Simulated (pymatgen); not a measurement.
# EuCuP seen with X-rays and with neutrons

EuCuP (space group P6₃/mmc, No. 194); a = 4.039 Å and c = 8.289 Å (computed by DFT). The two patterns below are simulations from the same structure, for Cu Kα radiation (1.5418 Å) and neutrons of 2.0775 Å (without magnetic scattering). The axis d doesn’t depend on the wavelength, so lines of the same planes stand at the same place.

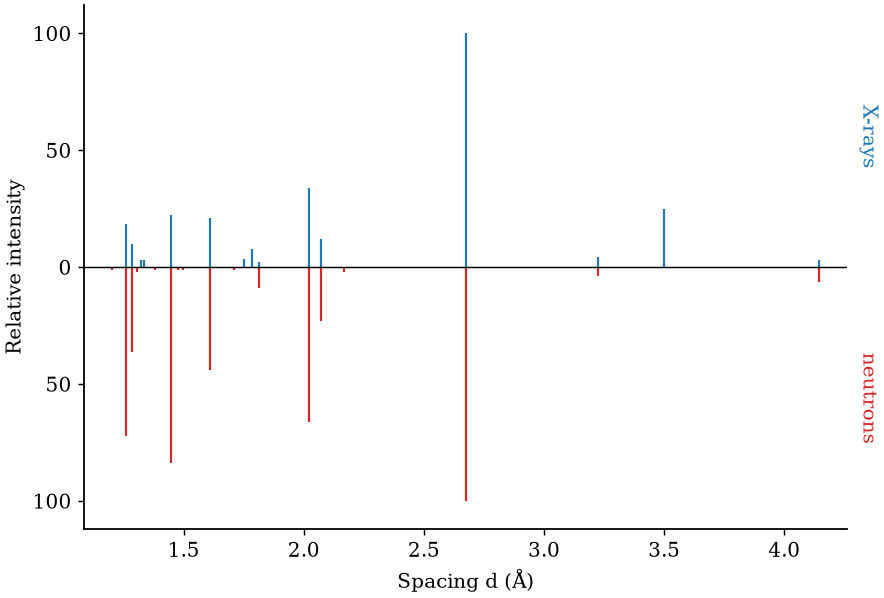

(102), at d = 2.673 Å, is the strongest line with both in the range shown. (114) goes from 22 % with X-rays to 84 % with neutrons. X-rays scatter from electrons, so Eu with 63 of them outweighs P with 15, and the atoms' scattering falls off towards small d. Neutrons scatter from nuclei, without such a fall-off, and with scattering lengths that have nothing to do with the number of electrons: 7.2 fm for Eu, 7.7 fm for Cu and 5.1 fm for P. Both patterns are scaled to their strongest line in the range shown, and some weak lines are left out. The run says nothing on whether this crystal structure is the stable one.

Run times and hardware (pymatgen, EuCuP), all on 1 thread of Arm Neoverse V1, shared host:

| run | wall time |
| --- | --- |
| X-ray powder pattern | 1.5 s |
| neutron powder pattern | 1.5 s |
